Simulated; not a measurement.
# Electron bands of PbS

Galena (PbS), cubic, space group Fm3̄m (No. 225); a = 6.009 Å. These bands were computed with PBE (a plane-wave cutoff of 420 eV and 10 × 10 × 10 k-points). Dots are the computed points. Zero is the top of the valence band.

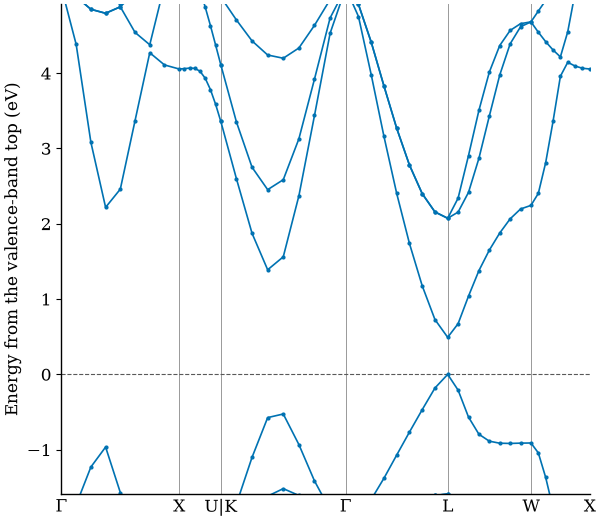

Both band edges lie at L on this path. The gap is 0.49 eV and direct on this path, to within 0.01 eV. Spin–orbit coupling is left out; with Pb in the crystal it would split and shift some of these bands, gaps included.

| point | highest filled (eV) | lowest empty (eV) | difference (eV) |
| --- | --- | --- | --- |
| Γ | −1.95 | 5.13 | 7.08 |
| X | −3.16 | 4.05 | 7.21 |
| U | −2.30 | 3.36 | 5.65 |
| K | −2.30 | 3.36 | 5.65 |
| L | 0.00 | 0.49 | 0.49 |
| W | −0.91 | 2.24 | 3.15 |

Some of these levels lie outside the frame of the plot.

Run times and hardware (PBE, PbS, 2 atoms, k-mesh 10×10×10, cutoff 420 eV), all on 4 threads of Arm Neoverse V2, shared host:

| run | dense mesh | wall time |
| --- | --- | --- |
| SCF | – | 0.67 s |
| SCF, dense-mesh levels and bands, from a saved state | 16×16×16 | 1.7 s |
